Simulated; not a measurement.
**Run report: GdGa₃Cu, geometry relaxation (part 1 of 2)**

System: GdGa₃Cu (I4mm, 5 atoms in the cell).
Method: DFT PBEsol, scalar-relativistic, plane waves, PAW, spin-polarised.

The structure derives from an entry of the Crystallography Open Database. Figures and captions count atoms from 1; the log counts them from 0 in places.

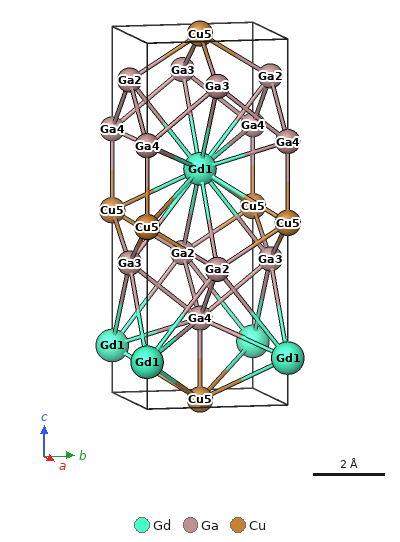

**Figure 1.** The structure as given in the input (ball-and-stick view of the cell 2 times as large as that of the calculation, set on its symmetry axes, seen slightly off an axis; atoms are numbered from 1 in the order of the input). An atom can appear more than once, as a periodic image.

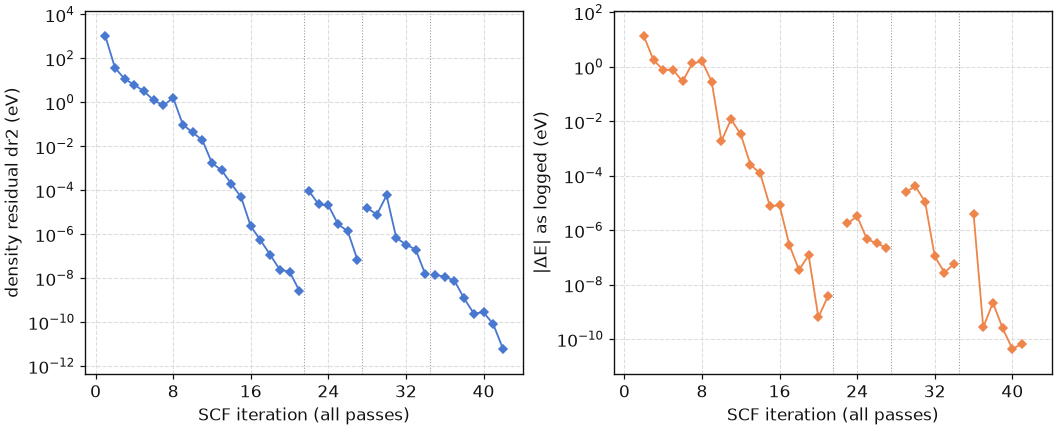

**Figure 2.** Convergence of the self-consistent field: density residual dr2 and size of the energy change against the SCF iteration. The dotted lines part the SCF passes of the relaxation: geometry steps, rejected trials and re-solves on a re-selected basis. The passes take 21, 6, 7 and 8 iterations.

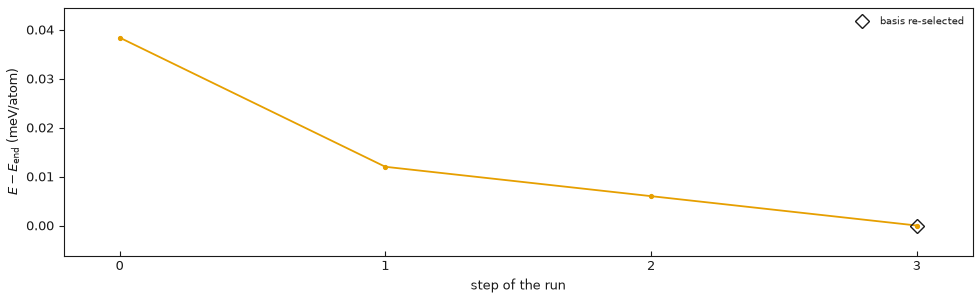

**Figure 3.** Progress of the relaxation, step by step (the first geometry is step 0 here and step 1 in the log). Ga4 moves most relative to the cell: 0.005 Å. By element the largest moves are Ga 0.005 Å, Gd 0.002 Å, Cu 0.001 Å. The volume changes by +0.1 %, with a = b 4.093 → 4.095 Å (0.0 %), c stays at 10.408 Å. Distances before and after: Ga4–Cu5 2.314 → 2.320 Å. The space group stays I4mm (No. 107). Over 2 geometry steps the energy falls by next to nothing (0.0 meV per atom). The largest force component goes from 0.06 to 0.0011 eV/Å. The pressure goes from 0.10 to 0.01 GPa. A last SCF at the same geometry on a re-selected plane-wave basis shifts the energy by next to nothing (0.0 meV per atom). (Atoms are counted from 1 in the order of the input.)

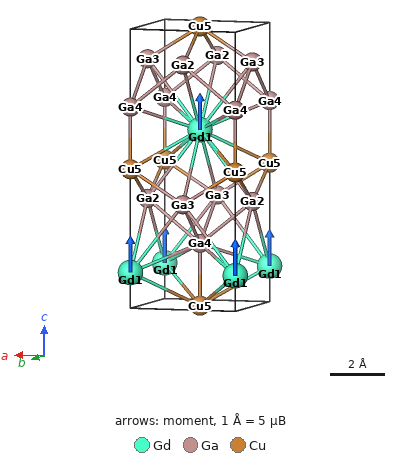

**Figure 4.** Magnetic moments of the sites as blue arrows (ball-and-stick view of the cell 2 times as large as that of the calculation, set on its symmetry axes, seen at an oblique angle; atoms are numbered from 1 in the order of the input); small moments hardly show. The run is collinear, so the axis drawn is arbitrary. Site moments: Gd1 (6.96 μB). They are counted near the atoms and needn't add up to the moment of the cell.

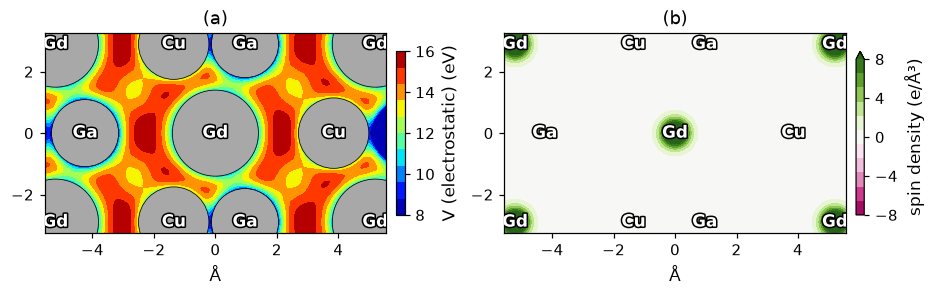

**Figure 5.** (a) electrostatic potential energy of an electron; (b) spin density on the (110) plane of the conventional cell. Grey discs, where drawn, cover atomic cores. The cell of the calculation (5 atoms) carries 7.0 μB net. Outside the cores the potential energy rises away from the atoms and is highest about 1.6 Å from the nearest atoms; outside the discs it spans about 8 eV, and its zero is arbitrary. In a PAW calculation such maps are meaningful between the atoms, not at the nuclei.

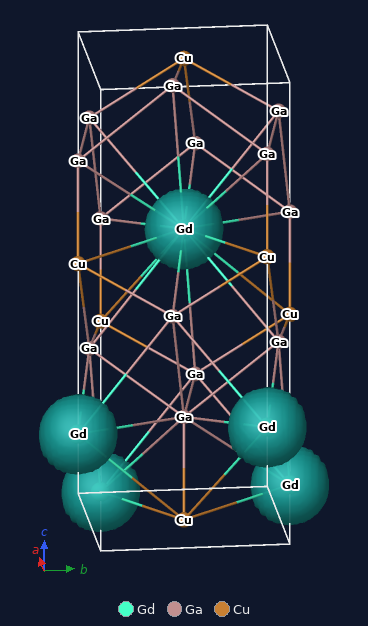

**Figure 6.** Isosurface of the spin density (up minus down) at +0.3 e/Å³ (teal), seen at an oblique angle. Sticks mark near contacts. The outline is the cell set on symmetry axes. The cell of the calculation (5 atoms) carries 7.0 μB net.

The input and output of the run follow.

## The input
```yaml
crystal:
  lattice:
    - [-2.0465838978, 2.0465838978, 5.2040460359]
    - [2.0465838978, -2.0465838978, 5.2040460359]
    - [2.0465838978, 2.0465838978, -5.2040460359]
  atoms:
    - { symbol: Gd, position: [0.1280765801, 0.1280765801, 0.0], spin: 7.66 }
    - { symbol: Ga, position: [0.8764282747, 0.3764282747, 0.5] }
    - { symbol: Ga, position: [0.3764282747, 0.8764282747, 0.5] }
    - { symbol: Ga, position: [0.7200206958, 0.7200206958, 0.0] }
    - { symbol: Cu, position: [0.4976761746, 0.4976761746, 0.0] }
basis:
  ecutwfc: 420
kpoints:
  mp_grid: { grid: [10, 10, 10] }
hamiltonian:
  xc: pbesol
scf:
  occupations: { method: gaussian, width: 0.05 }
  lower_state_search: "off"
output:
  forces: true
  stress: true
  eigenvalues: true
  populations: true
  hubbard: { sites: [{ species: Gd, l: f }] }
  write_density: true
  write_potential: true
  elf: true
  volumetric_format: npy
magnetization:
  spin_polarized: true
relax:
  adjacent_minimum: "off"
  f_tol: 0.005
  max_steps: 80
  cell: { stress_tol: 0.05 }
```

Command:
```bash
dft run input.yaml --threads 8 --pin off --max-ram 14336MiB --backend cpu --events-out ev --progress --plain --runs-dir out
```

## What the program printed
```
Gd: projections on atomic orbitals take those of the free atom [Kr 4d10] 4f7 5s2 5p6 5d1 6s2, of charge +0.00 (hamiltonian.pseudopotentials.projection_atoms); the dataset's partial waves leave at most 2.5e-4 of an orbital's norm unspanned inside its sphere
Engine: dft, aarch64-unknown-linux-gnu
Pseudopotentials: kind: paw
Pseudopotential: Gd, paw, valence charge 18, recommended cutoff 420 eV (normal), Gd.paw
Pseudopotential: Ga, paw, valence charge 13, recommended cutoff 420 eV (normal), Ga.paw
Pseudopotential: Cu, paw, valence charge 19, recommended cutoff 420 eV (normal), Cu.paw
Functional definition: PBEsol
  exchange = pbesol_x
  correlation = pbesol_c
Crystal: 5 atoms, lattice volume = 87.189 Å³
Basis set: ecut = 420 eV, 1693 PW (Γ), exchange–correlation on 80×80×80 points (8 copies of the dense FFT grid, shifted against one another)
Bands: 51, of which v1, the nominal top of the filled ones, is band 38 counted from 1 (37 counted from 0)
Symmetry: 8 space group operations
Space group: I4mm (ITA 107), of the structure as read, at distance tolerance 4.4e-5 Å
Magnetic group: BNS 107.227 (UNI 887), of the structure as read, at distance tolerance 4.4e-5 Å
k-points: 102 of 1000 (time reversal used)
Non-local potential: Gd, projectors of the file, l = 0: 3, l = 1: 2, l = 2: 2, l = 3: 3
Non-local potential: Ga, projectors of the file, l = 0: 2, l = 1: 2, l = 2: 3, l = 3: 1
Non-local potential: Cu, projectors of the file, l = 0: 3, l = 1: 2, l = 2: 3, l = 3: 1
PAW form: soft (Blöchl's): semilocal exchange-correlation on the pseudo side does not see the compensation charge
PAW frozen core: Gd, regenerated for the run's functional, and the local potential with it (the file was generated under x = pbe(κ = 0.804, μ = 0.2195149727645171), c = pbe(β = 0.06672455060314922))
PAW frozen core: Ga, regenerated for the run's functional, and the local potential with it (the file was generated under x = pbe(κ = 0.804, μ = 0.2195149727645171), c = pbe(β = 0.06672455060314922))
PAW frozen core: Cu, regenerated for the run's functional, and the local potential with it (the file was generated under x = pbe(κ = 0.804, μ = 0.2195149727645171), c = pbe(β = 0.06672455060314922))
PAW one-centre angular grid: Gd, 590 points (default); XC on 64 Gauss nodes
PAW one-centre angular grid: Ga, 590 points (default); XC on 64 Gauss nodes
PAW one-centre angular grid: Cu, 590 points (default); XC on 64 Gauss nodes
Initial density: superposition of atomic densities (chi_scale 0.1, normalization cell, long waves kept (reshape's long-wave potential 0.00 eV rms))
Starting moments: Σ|m| = 7.66 μB on 1 of 5 sites
Initial wavefunctions: pseudopotential atomic-orbital guess
Functional: x = pbesol(κ = 0.804, μ = 0.12345679012345678), c = pbesol(β = 0.046)
SCF iter   1: F=—  HF=-27063.405703 eV  |F-HF|=—  |Δ(HF+E_count)|=         —  Δρ=6.54e-1 (↑4.46e-1 ↓6.54e-1)  dr2=1.04e3  dr2_m=2.92e1  M=0.940 μB ∫|m|=1.123 μB  β_m=0.02  ethr=3.10e-3  ⟨swp⟩=5.8  Hψ=34338  notcnv=0  defer=1
Mixer restart at iter 1: flushing history
preconditioner: auto → Kerker (q_TF=auto, 2.667 Å⁻¹)  [metal: Δε(μ)=0.003 eV  Ē_g=12.584 eV  σ=0.050 eV  W_gap=0.03  n_scr=32 (ndim 8)  ℏωp=32.3 eV  f_vac=0.000  D(μ)=4.39/eV (n_scr^D=32)]
spin=Collinear: Kerker preconditioning applied to the charge; magnetization (m = ρ↑ − ρ↓) channel mixes plain (no charge-response kernel on spin).
SCF iter   2: F=—  HF=-27050.047220 eV  |F-HF|=—  |Δ(HF+E_count)|=    1.34e1  Δρ=1.89e-1 (↑1.69e-1 ↓1.89e-1)  dr2=3.72e1  dr2_m=1.56e1  M=7.135 μB ∫|m|=7.474 μB  β_m=0.24  ethr=3.10e-3  ⟨swp⟩=3.4  Hψ=18774  notcnv=0  defer=1206
Mixer restart at iter 2: flushing history
SCF iter   3: F=—  HF=-27048.277036 eV  |F-HF|=—  |Δ(HF+E_count)|=    1.77e0  Δρ=1.43e-1 (↑1.12e-1 ↓1.43e-1)  dr2=1.15e1  dr2_m=1.02e1  M=7.174 μB ∫|m|=7.470 μB  β_m=0.25  ethr=3.10e-3  ⟨swp⟩=2.3  Hψ=17695  notcnv=0  defer=1064
Mixer restart at iter 3: flushing history
SCF iter   4: F=—  HF=-27047.512432 eV  |F-HF|=—  |Δ(HF+E_count)|=   7.65e-1  Δρ=1.08e-1 (↑8.28e-2 ↓1.08e-1)  dr2=6.31e0  dr2_m=6.00e0  M=7.107 μB ∫|m|=7.380 μB  β_m=0.44  ethr=3.10e-3  ⟨swp⟩=2.0  Hψ=12244  notcnv=0  defer=1064
Mixer restart at iter 4: flushing history
SCF iter   5: F=—  HF=-27046.730227 eV  |F-HF|=—  |Δ(HF+E_count)|=   7.82e-1  Δρ=6.39e-2 (↑4.75e-2 ↓6.39e-2)  dr2=3.13e0  dr2_m=1.97e0  M=7.004 μB ∫|m|=7.248 μB  β_m=0.99  ethr=3.10e-3  ⟨swp⟩=2.1  Hψ=17412  notcnv=0  defer=1091
Mixer restart at iter 5: flushing history
SCF iter   6: F=—  HF=-27046.441862 eV  |F-HF|=—  |Δ(HF+E_count)|=   2.88e-1  Δρ=1.69e-2 (↑1.38e-2 ↓1.69e-2)  dr2=1.23e0  dr2_m=1.65e-2  M=6.927 μB ∫|m|=7.133 μB  β_m=0.30  ethr=3.10e-3  ⟨swp⟩=2.0  Hψ=16218  notcnv=0  defer=1098
Mixer restart at iter 6: flushing history
spin-set hold released at iteration 6 (site moments contracting): the magnetisation degrees of freedom join the quasi-Newton model from the next iteration; the mixer history was flushed
SCF iter   7: F=—  HF=-27047.763593 eV  |F-HF|=—  |Δ(HF+E_count)|=    1.32e0  Δρ=1.66e-2 (↑1.08e-2 ↓1.66e-2)  dr2=7.26e-1  dr2_m=3.22e-2  M=6.973 μB ∫|m|=7.193 μB  β_m=0.65  ethr=1.61e-3  ⟨swp⟩=2.0  Hψ=15991  notcnv=0  defer=1077
SCF iter   8: F=—  HF=-27049.354052 eV  |F-HF|=—  |Δ(HF+E_count)|=    1.59e0  Δρ=3.41e-2 (↑1.91e-2 ↓3.41e-2)  dr2=1.60e0  dr2_m=1.31e-1  M=6.773 μB ∫|m|=6.937 μB  β_m=0.49  ethr=9.55e-4  ⟨swp⟩=3.1  Hψ=19413  notcnv=0  defer=1077
SCF iter   9: F=—  HF=-27049.070389 eV  |F-HF|=—  |Δ(HF+E_count)|=   2.84e-1  Δρ=6.85e-3 (↑4.13e-3 ↓6.85e-3)  dr2=9.59e-2  dr2_m=3.54e-3  M=7.032 μB ∫|m|=7.222 μB  β_m=0.64  ethr=9.55e-4  ⟨swp⟩=3.0  Hψ=21891  notcnv=0  defer=804
SCF iter  10: F=—  HF=-27049.068519 eV  |F-HF|=—  |Δ(HF+E_count)|=   1.87e-3  Δρ=4.49e-3 (↑4.37e-3 ↓4.49e-3)  dr2=4.28e-2  dr2_m=2.46e-5  M=6.990 μB ∫|m|=7.183 μB  β_m=0.53  ethr=1.26e-4  ⟨swp⟩=2.8  Hψ=18923  notcnv=0  defer=800
SCF iter  11: F=—  HF=-27049.056727 eV  |F-HF|=—  |Δ(HF+E_count)|=   1.18e-2  Δρ=2.73e-3 (↑2.08e-3 ↓2.73e-3)  dr2=1.91e-2  dr2_m=3.92e-4  M=7.013 μB ∫|m|=7.202 μB  β_m=0.47  ethr=5.63e-5  ⟨swp⟩=2.5  Hψ=20299  notcnv=0  defer=882
SCF iter  12: F=—  HF=-27049.053480 eV  |F-HF|=—  |Δ(HF+E_count)|=   3.25e-3  Δρ=4.93e-4 (↑4.51e-4 ↓4.93e-4)  dr2=1.73e-3  dr2_m=3.97e-6  M=6.999 μB ∫|m|=7.191 μB  β_m=0.67  ethr=2.51e-5  ⟨swp⟩=2.0  Hψ=13055  notcnv=0  defer=884
SCF iter  13: F=—  HF=-27049.053730 eV  |F-HF|=—  |Δ(HF+E_count)|=   2.50e-4  Δρ=5.97e-4 (↑3.85e-4 ↓5.97e-4)  dr2=8.01e-4  dr2_m=3.18e-5  M=6.993 μB ∫|m|=7.185 μB  β_m=0.75  ethr=2.28e-6  ⟨swp⟩=2.0  Hψ=16281  notcnv=0  defer=884
SCF iter  14: F=—  HF=-27049.053608 eV  |F-HF|=—  |Δ(HF+E_count)|=   1.22e-4  Δρ=2.36e-4 (↑1.30e-4 ↓2.36e-4)  dr2=1.93e-4  dr2_m=5.37e-6  M=6.992 μB ∫|m|=7.185 μB  β_m=0.75  ethr=1.05e-6  ⟨swp⟩=2.0  Hψ=15912  notcnv=0  defer=884
SCF iter  15: F=—  HF=-27049.053601 eV  |F-HF|=—  |Δ(HF+E_count)|=   7.56e-6  Δρ=1.73e-4 (↑5.75e-5 ↓1.73e-4)  dr2=4.86e-5  dr2_m=3.52e-6  M=6.992 μB ∫|m|=7.185 μB  β_m=0.78  ethr=2.54e-7  ⟨swp⟩=2.3  Hψ=13303  notcnv=0  defer=884
SCF iter  16: F=—  HF=-27049.053592 eV  |F-HF|=—  |Δ(HF+E_count)|=   8.07e-6  Δρ=3.25e-5 (↑1.82e-5 ↓3.25e-5)  dr2=2.27e-6  dr2_m=1.12e-7  M=6.994 μB ∫|m|=7.186 μB  β_m=0.85  ethr=6.39e-8  ⟨swp⟩=1.7  Hψ=10411  notcnv=0  defer=884
SCF iter  17: F=—  HF=-27049.053593 eV  |F-HF|=—  |Δ(HF+E_count)|=   2.88e-7  Δρ=1.67e-5 (↑1.33e-5 ↓1.67e-5)  dr2=5.31e-7  dr2_m=1.52e-8  M=6.994 μB ∫|m|=7.186 μB  β_m=0.89  ethr=2.99e-9  ⟨swp⟩=2.0  Hψ=16440  notcnv=0  defer=884
SCF iter  18: F=—  HF=-27049.053593 eV  |F-HF|=—  |Δ(HF+E_count)|=   3.46e-8  Δρ=6.63e-6 (↑6.30e-6 ↓6.63e-6)  dr2=1.14e-7  dr2_m=7.54e-10  M=6.994 μB ∫|m|=7.186 μB  β_m=0.75  ethr=6.99e-10  ⟨swp⟩=2.0  Hψ=15721  notcnv=0  defer=884
iter 19 did not close the SCF: its close was put off until two iterations running show no level that it waits for move by more than its bar (scf_convergence_deferred on its scf_iter line)
SCF iter  19: F=-27049.053593 eV  HF=-27049.053593 eV  |F-HF|=2.63e-8  |Δ(HF+E_count)|=   1.18e-7  Δρ=3.14e-6 (↑2.85e-6 ↓3.14e-6)  dr2=2.39e-8  dr2_m=6.42e-11  M=6.994 μB ∫|m|=7.186 μB  β_m=0.75  ethr=1.32e-10  ⟨swp⟩=16.1  Hψ=78569  notcnv=0
iter 20 did not close the SCF: its close was put off until two iterations running show no level that it waits for move by more than its bar (scf_convergence_deferred on its scf_iter line)
SCF iter  20: F=-27049.053593 eV  HF=-27049.053593 eV  |F-HF|=2.71e-8  |Δ(HF+E_count)|=  6.22e-10  Δρ=3.26e-6 (↑1.58e-6 ↓3.26e-6)  dr2=1.94e-8  dr2_m=1.01e-9  M=6.994 μB ∫|m|=7.186 μB  β_m=0.61  ethr=3.14e-11  ⟨swp⟩=6.0  Hψ=63064  notcnv=0
SCF iter  21: F=-27049.053593 eV  HF=-27049.053593 eV  |F-HF|=2.54e-9  |Δ(HF+E_count)|=   3.79e-9  Δρ=1.33e-6 (↑8.04e-7 ↓1.33e-6)  dr2=2.70e-9  dr2_m=1.42e-10  M=6.994 μB ∫|m|=7.186 μB  ethr=2.55e-11  ⟨swp⟩=6.0  Hψ=59057  notcnv=0
SCF 1 converged in 21 iterations: F = -27049.053593 eV  dr2 = 2.70e-9
  greatest PAW one-centre occupation: 1.000 electrons in one spin orbital (limit 2), on the Cu atom at site 4 (counted from 0), in its partial waves of l = 0
relax step   1: F+E_penalty+E_count = -27049.05359261 eV  Δ(F+E_penalty+E_count) = +0.000e0 eV  max|allowed force component| = 6.029e-2 eV/Å  Δτ_max = 0.0000 Å  P = +0.099 GPa  Ω = 87.189 Å³  (21 SCF iters, dr2 threshold 1.00e-7 eV, accepted)
Crystal: 5 atoms, lattice volume = 87.263 Å³
Initial density: handed on by an earlier stage of this run
Starting moments: Σ|m| = 7.66 μB on 1 of 5 sites; this step starts from the density that it was given
Initial wavefunctions: those handed on with the density
iter 1 solved again at ethr=1.26e-7 eV; its pass at ethr=3.10e-3 eV (dr2=9.61e-5 eV) is discarded
```

Cost: the PBEsol cell relaxation behind this (5 atoms in its input) took 1.7 min on 8 threads of Arm Neoverse V1, with a peak memory of 1.1 GiB. The host was shared with other jobs. The program was a development build.
